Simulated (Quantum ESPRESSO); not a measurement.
# Lattice vibrations of Mo along high-symmetry lines

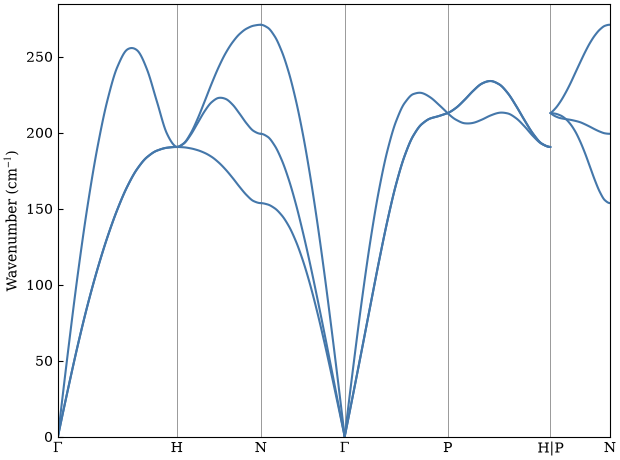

Mo in the cubic space group Im3̄m, a = 3.130 Å. The phonons were computed with PBEsol in Quantum ESPRESSO by linear response on a 4 × 4 × 4 mesh of wavevectors (a plane-wave cutoff of 1088 eV and 16 × 16 × 16 k-points), at the computed lattice constants.

One atom in the primitive cell leaves just the three acoustic branches. The highest frequency on these lines is 271 cm⁻¹, at N. Along Γ–H, for example, the two lowest branches coincide: they are the transverse acoustic pair, which reaches 190 cm⁻¹ at H. The slopes of the acoustic branches next to Γ give speeds of sound towards H of 3.5 km/s for the two transverse waves and 6.2 km/s for the longitudinal one.

Measured cost of this study's runs, whether or not they are used above (PBEsol, Mo, 1 atom, k-mesh 16×16×16, cutoff 80 Ry, q-mesh 4×4×4), on shared hosts:

| program | run | hardware | wall time |
| --- | --- | --- | --- |
| Quantum ESPRESSO's ph.x | phonons by linear response | 4 MPI ranks of Arm Neoverse V1 | 52 min |
| Quantum ESPRESSO's matdyn.x | phonon dispersion | 1 thread of Arm Neoverse V1 | 0.46 s |

Each time is that of one step. Some steps read the files of earlier runs, which need not all be listed here.

[This study's Quantum ESPRESSO runs used version 7.5.]
